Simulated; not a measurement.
# Geometry relaxation, with input and output: NH3

System: NH3.
Method: RKS PBE0-D4/def2-TZVP.

Figures and captions count atoms from 1; the log counts them from 0 in places.

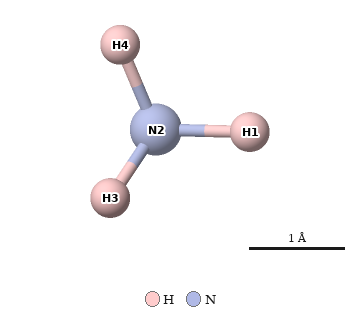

**Figure 1.** The input geometry (ball-and-stick view, seen on its broad side; atoms are numbered from 1 in the order of the input). Bond lengths as drawn: H–N 1.01 to 1.02 Å.

### Input
```yaml
crystal:
  periodic: [false, false, false]
  atoms:
    - {symbol: H, position_ang: [-0.694545, -1.214658, 0.080716]}
    - {symbol: N, position_ang: [-1.514729, -1.196248, -0.524785]}
    - {symbol: H, position_ang: [-1.449934, -1.972900, -1.170487]}
    - {symbol: H, position_ang: [-2.333205, -1.349341, 0.051206]}
basis:
  gaussian: {orbitals: def2-TZVP}
hamiltonian: {xc: pbe0, dispersion: d4}
relax: {f_tol: 0.005, max_steps: 200}
```

Command:
```bash
dft run in.yaml --threads 8 --pin off --events-out ev --progress --plain --max-ram 19148MiB
```

### Output
```
Functional definition: PBE0
  name "PBE0"
  cite "Adamo & Barone, J. Chem. Phys. 110, 6158 (1999) doi:10.1063/1.478522"
  cite "Perdew, Burke & Ernzerhof, Phys. Rev. Lett. 77, 3865 (1996) doi:10.1103/PhysRevLett.77.3865"
  parent pbe
  parameter a = 0.25
  parameter kappa = 0.804
  parameter beta = 0.06672455060314922
  exchange = (1 - a)*pbe_x(kappa = kappa, mu = beta*pi^2/3) + a*exact_x
  correlation = pbe_c(beta = beta)
287 factors; their error is unknown
mean field evaluation 1: about -1532.4601 eV, gradient 5.4e1 eV
mean field evaluation 2: about -1527.9859 eV, gradient 6.8e1 eV
mean field evaluation 4: about -1537.7983 eV, gradient 1.3e-1 eV
mean field evaluation 8: about -1537.7965 eV, gradient 2.2e-1 eV
mean field -1537.79657279 eV, -56.5129816941 hartree, gradient 4.8e-6 eV, S^2 0.000000; 0 other end points of the search recorded, 0 dependent functions left out
the calculation of the forces begins
reference -1537.79658916 eV, -56.5129822955 hartree; 5, 5 occupied and 44, 44 virtual orbitals, 287 factors
relax step   1: F+E_penalty+E_count = -1537.80568712 eV  Δ(F+E_penalty+E_count) = +0.000e0 eV  max|allowed force component| = 3.057e-1 eV/Å  Δτ_max = 0.0000 Å  (22 SCF iters, accepted)
these checks for a lower state are left out or cut short: starts, cluster_reference, orbital_swaps, neighbouring_geometries, increment
287 factors; their error is unknown
mean field evaluation 16: about -1537.8001 eV, gradient 5.6e-1 eV
mean field -1537.79900631 eV, -56.5130711243 hartree, gradient 8.6e-6 eV, S^2 0.000000; 0 other end points of the search recorded, 0 dependent functions left out
the calculation of the forces begins
reference -1537.79902263 eV, -56.5130717240 hartree; 5, 5 occupied and 44, 44 virtual orbitals, 287 factors
relax step   2: F+E_penalty+E_count = -1537.80811401 eV  Δ(F+E_penalty+E_count) = -2.427e-3 eV  max|allowed force component| = 6.142e-2 eV/Å  Δτ_max = 0.0087 Å  (25 SCF iters, accepted)
these checks for a lower state are left out or cut short: starts, cluster_reference, orbital_swaps, neighbouring_geometries, increment
287 factors; their error is unknown
mean field -1537.79916869 eV, -56.5130770915 hartree, gradient 8.6e-6 eV, S^2 0.000000; 0 other end points of the search recorded, 0 dependent functions left out
the calculation of the forces begins
reference -1537.79918497 eV, -56.5130776898 hartree; 5, 5 occupied and 44, 44 virtual orbitals, 287 factors
relax step   3: F+E_penalty+E_count = -1537.80829247 eV  Δ(F+E_penalty+E_count) = -1.785e-4 eV  max|allowed force component| = 7.224e-2 eV/Å  Δτ_max = 0.0057 Å  (25 SCF iters, accepted)
these checks for a lower state are left out or cut short: starts, cluster_reference, orbital_swaps, neighbouring_geometries, increment
287 factors; their error is unknown
mean field evaluation 32: about -1537.7993 eV, gradient 2.2e-1 eV
mean field -1537.79931147 eV, -56.5130823386 hartree, gradient 8.6e-6 eV, S^2 0.000000; 0 other end points of the search recorded, 0 dependent functions left out
the calculation of the forces begins
reference -1537.79932775 eV, -56.5130829369 hartree; 5, 5 occupied and 44, 44 virtual orbitals, 287 factors
relax step   4: F+E_penalty+E_count = -1537.80842722 eV  Δ(F+E_penalty+E_count) = -1.347e-4 eV  max|allowed force component| = 1.006e-3 eV/Å  Δτ_max = 0.0018 Å  (26 SCF iters, accepted)
```

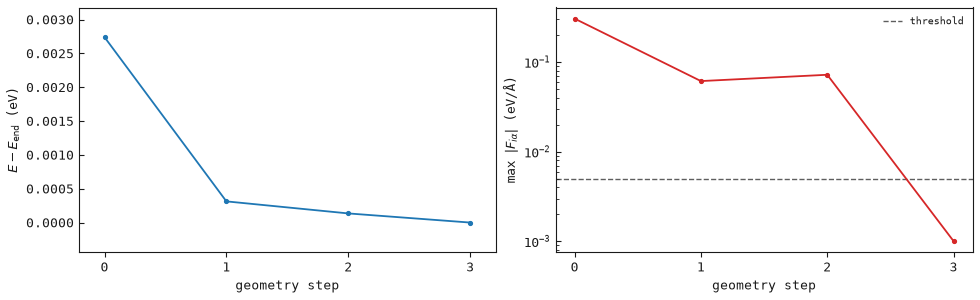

**Figure 2.** Progress of the relaxation, step by step (the first geometry is step 0 here and step 1 in the log). Over 3 geometry steps the energy falls by 0.003 eV. Largest force component: 0.31 eV/Å at the start, 0.001 eV/Å at the end. The atom that moves furthest after the best rigid fit is H1 (0.013 Å). By element the largest moves are H 0.013 Å, N 0.009 Å. Among the contacts that change: H1–N2 1.020 → 1.013 Å. (Atoms are counted from 1 in the order of the input.)

```
287 factors; their error is unknown
mean field -1537.79931147 eV, -56.5130823386 hartree, gradient 8.6e-6 eV, S^2 0.000000; 1 other end points of the search recorded, 0 dependent functions left out
the calculation of the forces begins
reference -1537.79932775 eV, -56.5130829369 hartree; 5, 5 occupied and 44, 44 virtual orbitals, 287 factors
Total energy: -1537.80844349 eV, -56.5134179344 hartree
Atom 0 at    -0.704223    -1.221504     0.075967 Å, force    -0.001006    -0.000171    -0.000402 eV/Å
Atom 1 at    -1.515740    -1.188205    -0.528736 Å, force     0.000675    -0.000032    -0.000214 eV/Å
Atom 2 at    -1.444817    -1.972915    -1.164758 Å, force    -0.000175     0.000444     0.000707 eV/Å
Atom 3 at    -2.327632    -1.350523     0.054178 Å, force     0.000506    -0.000242    -0.000091 eV/Å
Dipole moment:     0.022062    -0.306665     0.172554 e Å
```

### Trajectory as extended XYZ (Å, eV, eV/Å), 4 frames, from step=1 to step=4
```
4
Properties=species:S:1:pos:R:3:forces:R:3 step=1 energy=-1537.80569
H    -0.6945   -1.2147    0.0807   -0.3057  -0.0687  -0.2045
N    -1.5147   -1.1962   -0.5248    0.1828   0.0866   0.1259
H    -1.4499   -1.9729   -1.1705    0.0602  -0.0102   0.0499
H    -2.3332   -1.3493    0.0512    0.0626  -0.0077   0.0286
4
Properties=species:S:1:pos:R:3:forces:R:3 step=2 energy=-1537.80811
H    -0.7014   -1.2187    0.0771   -0.0536  -0.0294  -0.0321
N    -1.5150   -1.1924   -0.5264    0.0238   0.0614   0.0023
H    -1.4465   -1.9725   -1.1671    0.0228  -0.0222   0.0086
H    -2.3295   -1.3496    0.0531    0.0071  -0.0098   0.0213
4
Properties=species:S:1:pos:R:3:forces:R:3 step=3 energy=-1537.80829
H    -0.7028   -1.2212    0.0770   -0.0722  -0.0027  -0.0526
N    -1.5157   -1.1875   -0.5292    0.0314  -0.0385   0.0434
H    -1.4455   -1.9735   -1.1652    0.0053   0.0319   0.0270
H    -2.3284   -1.3510    0.0541    0.0355   0.0093  -0.0178
4
Properties=species:S:1:pos:R:3:forces:R:3 step=4 energy=-1537.80843
H    -0.7042   -1.2215    0.0760   -0.0010  -0.0002  -0.0004
N    -1.5157   -1.1882   -0.5287    0.0007   0.0000  -0.0002
H    -1.4448   -1.9729   -1.1648   -0.0002   0.0004   0.0007
H    -2.3276   -1.3505    0.0542    0.0005  -0.0002  -0.0001
```

### Summary

- outcome: converged
- total energy: −1537.8084 eV
- mean-field energy: −1537.7993 eV
- dispersion energy: −0.0091 eV
- SCF solution under orbital rotations: stable
- largest force (length of the vector) at the end: 0.001 eV/Å
- dipole moment: 1.69 D
- hardware: 8 threads of Arm Neoverse V1, 23 GiB of memory available, shared host
- wall time: 0.6 s (CPU time 2.7 s)
- peak memory: 0.61 GiB
